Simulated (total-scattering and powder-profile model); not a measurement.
# Ripples and resolution in the pair distribution function of Cr₅Si₃C

Cr₅Si₃C (space group P6₃/mcm, No. 193), with a = 6.931 Å and c = 4.818 Å (computed by DFT). G(r) was computed from the structure for neutrons, with the data cut at Q = 8 and 35 Å⁻¹.

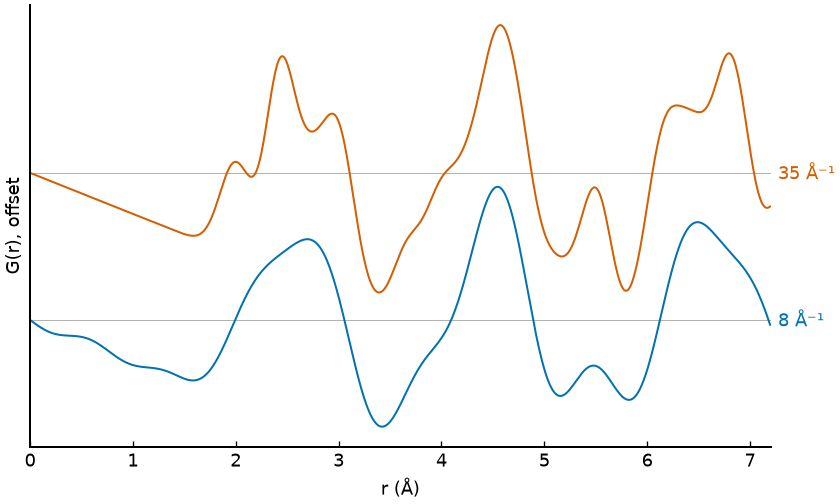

Two distances can be told apart only if they differ by about π/Q_max, which is 0.39 Å at 8 Å⁻¹ and 0.09 Å at 35 Å⁻¹. Thermal motion sets another limit: the pairs at the first distance alone give a peak about 0.35 Å wide, however far the data go. The cut also leaves ripples around every peak, with a period of about 2π/Q_max, 0.79 Å in the lowest curve. They are no distances, though they look like small peaks. The structure is taken as given: this run doesn't tell whether it is the form that the compound takes at room conditions.
